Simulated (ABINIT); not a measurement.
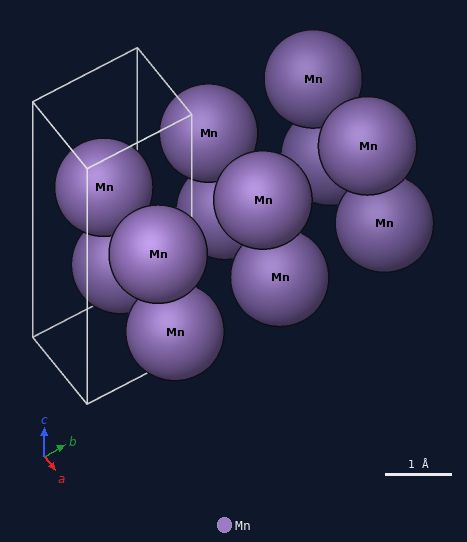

Fig. 1: The structure as given in the input (spheres-only view of the cell of the calculation, repeated 2 × 3 × 1, seen at an oblique angle). An atom can appear more than once, as a periodic image.

# Hubbard response calculation of Mn (part 1 of 3)

- system: Mn (2 atoms in the cell)
- method: Kohn-Sham DFT of a periodic cell, LDA, DFT+U, JTH PAW LDA v2.0, spin-polarised (ABINIT 10.8.3)

The structure derives from a Materials Project entry.

## The input
```
# Datasets
ndtset 2

# Pseudopotentials
pp_dirpath "./"
pseudos "Mn.LDA_PW-JTH.xml"

# Structure
acell 3*1.0 Angstrom
rprim
     2.4836457705     0.0000000000     0.0000000000
    -1.2418228853     2.1509003313     0.0000000000
     0.0000000000     0.0000000000     4.0261950000
ntypat 1
znucl 25
natom 2
typat 1 1
xred
            1/3            2/3            1/4
            2/3            1/3            3/4

# Plane-wave basis
ecut 22.0
pawecutdg 44.0

# k points
kptopt 2
ngkpt 6 6 4
nshiftk 1
shiftk 0.0 0.0 0.0

# Exchange and correlation
ixc 7

# Bands and occupations
nband 21
occopt 7
tsmear 0.00734986

# Spin
nsppol 2
spinat
     0.0000000000     0.0000000000     4.0000000000
     0.0000000000     0.0000000000     4.0000000000
nsym 1

# DFT+U
usepawu 1
lpawu 2
upawu 4.0 eV
jpawu 0.0 eV
dmatpuopt 2

# SCF cycle
nstep 120
tolvrs 1.0e-9

# Output
prteig 0
prtebands 0
prtden 0
prtwf 0

# Linear response
irdwfk 1
macro_uj 1
pawujat 1
pawujv1 -0.1 eV
pawujv2 0.1 eV
```

## File gs.abi
```
# Pseudopotentials
pp_dirpath "./"
pseudos "Mn.LDA_PW-JTH.xml"

# Structure
acell 3*1.0 Angstrom
rprim
     2.4836457705     0.0000000000     0.0000000000
    -1.2418228853     2.1509003313     0.0000000000
     0.0000000000     0.0000000000     4.0261950000
ntypat 1
znucl 25
natom 2
typat 1 1
xred
            1/3            2/3            1/4
            2/3            1/3            3/4

# Plane-wave basis
ecut 22.0
pawecutdg 44.0

# k points
kptopt 2
ngkpt 6 6 4
nshiftk 1
shiftk 0.0 0.0 0.0

# Exchange and correlation
ixc 7

# Bands and occupations
nband 21
occopt 7
tsmear 0.00734986

# Spin
nsppol 2
spinat
     0.0000000000     0.0000000000     4.0000000000
     0.0000000000     0.0000000000     4.0000000000
nsym 1

# DFT+U
usepawu 1
lpawu 2
upawu 4.0 eV
jpawu 0.0 eV
dmatpuopt 2

# SCF cycle
nstep 120
tolvrs 1.0e-9

# Output
prteig 0
prtebands 0
prtden 0
```

Run on 1 thread of Arm Neoverse V1, 24 GiB of memory available, shared host.

Command:
```bash
abinit gs.abi > log 2>&1
ln -s gso_WFK runi_DS1_WFK
ln -s gso_WFK runi_DS2_WFK
abinit run.abi > log 2>&1
lruj runo_DS1_LRUJ.nc runo_DS2_LRUJ.nc > lruj.log 2>&1
```

## What the program printed
```
.Version 10.8.3 of ABINIT
 DATASET    1 : space group P1 (#  1); Bravais aP (primitive triclinic)
================================================================================
 Values of the parameters that define the memory need for DATASET  1.
     intxc =       0    ionmov =       0      iscf =      17    lmnmax =      18
     lnmax =       6     mgfft =      36  mpssoang =       3    mqgrid =    3001
     natom =       2  nloc_mem =       2    nspden =       2   nspinor =       1
    nsppol =       2      nsym =       1    n1xccc =       1    ntypat =       1
    occopt =       7   xclevel =       1
       mpw =         756          nfft =       14400          nkpt =          76
 PAW method is used; the additional fine FFT grid is defined by:
   mgfftf=        48    nfftf =     43200
================================================================================
================================================================================

 DATASET    2 : space group P1 (#  1); Bravais aP (primitive triclinic)
================================================================================
 Values of the parameters that define the memory need for DATASET  2.
     intxc =       0    ionmov =       0      iscf =      17    lmnmax =      18
     lnmax =       6     mgfft =      36  mpssoang =       3    mqgrid =    3001
     natom =       2  nloc_mem =       2    nspden =       2   nspinor =       1
    nsppol =       2      nsym =       1    n1xccc =       1    ntypat =       1
    occopt =       7   xclevel =       1
       mpw =         756          nfft =       14400          nkpt =          76
 PAW method is used; the additional fine FFT grid is defined by:
   mgfftf=        48    nfftf =     43200
================================================================================
================================================================================

--------------------------------------------------------------------------------
------------- Echo of variables that govern the present computation ------------
--------------------------------------------------------------------------------
 -outvars: echo values of preprocessed input variables --------
            acell      1.8897261259E+00  1.8897261259E+00  1.8897261259E+00 Bohr
              amu      5.49380500E+01
         atvshift1      -0.00367   -0.00367   -0.00367   -0.00367   -0.00367
                        -0.00367   -0.00367   -0.00367   -0.00367   -0.00367
                         0.00000    0.00000    0.00000    0.00000    0.00000
                         0.00000    0.00000    0.00000    0.00000    0.00000
         atvshift2       0.00367    0.00367    0.00367    0.00367    0.00367
                         0.00367    0.00367    0.00367    0.00367    0.00367
                         0.00000    0.00000    0.00000    0.00000    0.00000
                         0.00000    0.00000    0.00000    0.00000    0.00000
           diemix      4.50000000E-01
             ecut      2.20000000E+01 Hartree
           irdwfk           1
                       outvar_i_n : Printing only first  50 k-points.
              ixc           7
           jdtset        1    2
                       outvar_i_n : Printing only first  50 k-points.
           kptopt           2
         kptrlatt        6    0    0      0    6    0      0    0    4
          kptrlen      2.81604618E+01
            lpawu           2
         macro_uj        1
            natom           2
            nband          21
        natvshift        5
           ndtset           2
            ngfft          20      20      36
          ngfftdg          30      30      48
             nkpt          76
           nspden           2
           nsppol           2
            nstep         120
             nsym           1
           ntypat           1
                       prtocc : prtvol=0, do not print more k-points.
                       1.000000  1.000000  1.000000  1.000000  1.000000  1.000000
                       1.000000  1.000000  1.000000  1.000000  1.000000  1.000000
                       1.000000  1.000000  1.000000  0.000000  0.000000  0.000000
                       0.000000  0.000000  0.000000
                       1.000000  1.000000  1.000000  1.000000  1.000000  1.000000
                       1.000000  1.000000  1.000000  1.000000  1.000000  1.000000
                       1.000000  1.000000  1.000000  0.000000  0.000000  0.000000
                       0.000000  0.000000  0.000000
                       1.000000  1.000000  1.000000  1.000000  1.000000  1.000000
                       1.000000  1.000000  1.000000  1.000000  1.000000  1.000000
                       1.000000  1.000000  1.000000  0.000000  0.000000  0.000000
                       0.000000  0.000000  0.000000
                       1.000000  1.000000  1.000000  1.000000  1.000000  1.000000
                       1.000000  1.000000  1.000000  1.000000  1.000000  1.000000
                       1.000000  1.000000  1.000000  0.000000  0.000000  0.000000
                       0.000000  0.000000  0.000000
                       1.000000  1.000000  1.000000  1.000000  1.000000  1.000000
                       1.000000  1.000000  1.000000  1.000000  1.000000  1.000000
                       1.000000  1.000000  1.000000  0.000000  0.000000  0.000000
                       0.000000  0.000000  0.000000
                       1.000000  1.000000  1.000000  1.000000  1.000000  1.000000
                       1.000000  1.000000  1.000000  1.000000  1.000000  1.000000
                       1.000000  1.000000  1.000000  0.000000  0.000000  0.000000
                       0.000000  0.000000  0.000000
                       1.000000  1.000000  1.000000  1.000000  1.000000  1.000000
                       1.000000  1.000000  1.000000  1.000000  1.000000  1.000000
                       1.000000  1.000000  1.000000  0.000000  0.000000  0.000000
                       0.000000  0.000000  0.000000
                       1.000000  1.000000  1.000000  1.000000  1.000000  1.000000
                       1.000000  1.000000  1.000000  1.000000  1.000000  1.000000
                       1.000000  1.000000  1.000000  0.000000  0.000000  0.000000
                       0.000000  0.000000  0.000000
                       1.000000  1.000000  1.000000  1.000000  1.000000  1.000000
                       1.000000  1.000000  1.000000  1.000000  1.000000  1.000000
                       1.000000  1.000000  1.000000  0.000000  0.000000  0.000000
                       0.000000  0.000000  0.000000
                       1.000000  1.000000  1.000000  1.000000  1.000000  1.000000
                       1.000000  1.000000  1.000000  1.000000  1.000000  1.000000
                       1.000000  1.000000  1.000000  0.000000  0.000000  0.000000
                       0.000000  0.000000  0.000000
                       1.000000  1.000000  1.000000  1.000000  1.000000  1.000000
                       1.000000  1.000000  1.000000  1.000000  1.000000  1.000000
                       1.000000  1.000000  1.000000  0.000000  0.000000  0.000000
                       0.000000  0.000000  0.000000
                       1.000000  1.000000  1.000000  1.000000  1.000000  1.000000
                       1.000000  1.000000  1.000000  1.000000  1.000000  1.000000
                       1.000000  1.000000  1.000000  0.000000  0.000000  0.000000
                       0.000000  0.000000  0.000000
                       1.000000  1.000000  1.000000  1.000000  1.000000  1.000000
                       1.000000  1.000000  1.000000  1.000000  1.000000  1.000000
                       1.000000  1.000000  1.000000  0.000000  0.000000  0.000000
                       0.000000  0.000000  0.000000
                       1.000000  1.000000  1.000000  1.000000  1.000000  1.000000
                       1.000000  1.000000  1.000000  1.000000  1.000000  1.000000
                       1.000000  1.000000  1.000000  0.000000  0.000000  0.000000
                       0.000000  0.000000  0.000000
                       1.000000  1.000000  1.000000  1.000000  1.000000  1.000000
                       1.000000  1.000000  1.000000  1.000000  1.000000  1.000000
                       1.000000  1.000000  1.000000  0.000000  0.000000  0.000000
                       0.000000  0.000000  0.000000
                       1.000000  1.000000  1.000000  1.000000  1.000000  1.000000
                       1.000000  1.000000  1.000000  1.000000  1.000000  1.000000
                       1.000000  1.000000  1.000000  0.000000  0.000000  0.000000
                       0.000000  0.000000  0.000000
                       1.000000  1.000000  1.000000  1.000000  1.000000  1.000000
                       1.000000  1.000000  1.000000  1.000000  1.000000  1.000000
                       1.000000  1.000000  1.000000  0.000000  0.000000  0.000000
                       0.000000  0.000000  0.000000
                       1.000000  1.000000  1.000000  1.000000  1.000000  1.000000
                       1.000000  1.000000  1.000000  1.000000  1.000000  1.000000
                       1.000000  1.000000  1.000000  0.000000  0.000000  0.000000
                       0.000000  0.000000  0.000000
                       1.000000  1.000000  1.000000  1.000000  1.000000  1.000000
                       1.000000  1.000000  1.000000  1.000000  1.000000  1.000000
                       1.000000  1.000000  1.000000  0.000000  0.000000  0.000000
                       0.000000  0.000000  0.000000
                       1.000000  1.000000  1.000000  1.000000  1.000000  1.000000
                       1.000000  1.000000  1.000000  1.000000  1.000000  1.000000
                       1.000000  1.000000  1.000000  0.000000  0.000000  0.000000
                       0.000000  0.000000  0.000000
                       1.000000  1.000000  1.000000  1.000000  1.000000  1.000000
                       1.000000  1.000000  1.000000  1.000000  1.000000  1.000000
                       1.000000  1.000000  1.000000  0.000000  0.000000  0.000000
                       0.000000  0.000000  0.000000
                       1.000000  1.000000  1.000000  1.000000  1.000000  1.000000
                       1.000000  1.000000  1.000000  1.000000  1.000000  1.000000
                       1.000000  1.000000  1.000000  0.000000  0.000000  0.000000
                       0.000000  0.000000  0.000000
                       1.000000  1.000000  1.000000  1.000000  1.000000  1.000000
                       1.000000  1.000000  1.000000  1.000000  1.000000  1.000000
                       1.000000  1.000000  1.000000  0.000000  0.000000  0.000000
                       0.000000  0.000000  0.000000
                       1.000000  1.000000  1.000000  1.000000  1.000000  1.000000
                       1.000000  1.000000  1.000000  1.000000  1.000000  1.000000
                       1.000000  1.000000  1.000000  0.000000  0.000000  0.000000
                       0.000000  0.000000  0.000000
                       1.000000  1.000000  1.000000  1.000000  1.000000  1.000000
                       1.000000  1.000000  1.000000  1.000000  1.000000  1.000000
                       1.000000  1.000000  1.000000  0.000000  0.000000  0.000000
                       0.000000  0.000000  0.000000
                       1.000000  1.000000  1.000000  1.000000  1.000000  1.000000
                       1.000000  1.000000  1.000000  1.000000  1.000000  1.000000
                       1.000000  1.000000  1.000000  0.000000  0.000000  0.000000
                       0.000000  0.000000  0.000000
                       1.000000  1.000000  1.000000  1.000000  1.000000  1.000000
                       1.000000  1.000000  1.000000  1.000000  1.000000  1.000000
                       1.000000  1.000000  1.000000  0.000000  0.000000  0.000000
                       0.000000  0.000000  0.000000
                       1.000000  1.000000  1.000000  1.000000  1.000000  1.000000
                       1.000000  1.000000  1.000000  1.000000  1.000000  1.000000
                       1.000000  1.000000  1.000000  0.000000  0.000000  0.000000
                       0.000000  0.000000  0.000000
                       1.000000  1.000000  1.000000  1.000000  1.000000  1.000000
                       1.000000  1.000000  1.000000  1.000000  1.000000  1.000000
                       1.000000  1.000000  1.000000  0.000000  0.000000  0.000000
                       0.000000  0.000000  0.000000
                       1.000000  1.000000  1.000000  1.000000  1.000000  1.000000
                       1.000000  1.000000  1.000000  1.000000  1.000000  1.000000
                       1.000000  1.000000  1.000000  0.000000  0.000000  0.000000
                       0.000000  0.000000  0.000000
                       1.000000  1.000000  1.000000  1.000000  1.000000  1.000000
                       1.000000  1.000000  1.000000  1.000000  1.000000  1.000000
                       1.000000  1.000000  1.000000  0.000000  0.000000  0.000000
                       0.000000  0.000000  0.000000
                       1.000000  1.000000  1.000000  1.000000  1.000000  1.000000
                       1.000000  1.000000  1.000000  1.000000  1.000000  1.000000
                       1.000000  1.000000  1.000000  0.000000  0.000000  0.000000
                       0.000000  0.000000  0.000000
                       1.000000  1.000000  1.000000  1.000000  1.000000  1.000000
                       1.000000  1.000000  1.000000  1.000000  1.000000  1.000000
                       1.000000  1.000000  1.000000  0.000000  0.000000  0.000000
                       0.000000  0.000000  0.000000
                       1.000000  1.000000  1.000000  1.000000  1.000000  1.000000
                       1.000000  1.000000  1.000000  1.000000  1.000000  1.000000
                       1.000000  1.000000  1.000000  0.000000  0.000000  0.000000
                       0.000000  0.000000  0.000000
                       1.000000  1.000000  1.000000  1.000000  1.000000  1.000000
                       1.000000  1.000000  1.000000  1.000000  1.000000  1.000000
                       1.000000  1.000000  1.000000  0.000000  0.000000  0.000000
                       0.000000  0.000000  0.000000
                       1.000000  1.000000  1.000000  1.000000  1.000000  1.000000
                       1.000000  1.000000  1.000000  1.000000  1.000000  1.000000
                       1.000000  1.000000  1.000000  0.000000  0.000000  0.000000
                       0.000000  0.000000  0.000000
                       1.000000  1.000000  1.000000  1.000000  1.000000  1.000000
                       1.000000  1.000000  1.000000  1.000000  1.000000  1.000000
                       1.000000  1.000000  1.000000  0.000000  0.000000  0.000000
                       0.000000  0.000000  0.000000
                       1.000000  1.000000  1.000000  1.000000  1.000000  1.000000
                       1.000000  1.000000  1.000000  1.000000  1.000000  1.000000
                       1.000000  1.000000  1.000000  0.000000  0.000000  0.000000
                       0.000000  0.000000  0.000000
                       1.000000  1.000000  1.000000  1.000000  1.000000  1.000000
                       1.000000  1.000000  1.000000  1.000000  1.000000  1.000000
                       1.000000  1.000000  1.000000  0.000000  0.000000  0.000000
                       0.000000  0.000000  0.000000
                       1.000000  1.000000  1.000000  1.000000  1.000000  1.000000
                       1.000000  1.000000  1.000000  1.000000  1.000000  1.000000
                       1.000000  1.000000  1.000000  0.000000  0.000000  0.000000
                       0.000000  0.000000  0.000000
                       1.000000  1.000000  1.000000  1.000000  1.000000  1.000000
```

Timing: the ABINIT run behind this (2 atoms in its input) took 3.7 min (wall time) on one thread of Arm Neoverse V1. The machine was shared, so the time is rough.
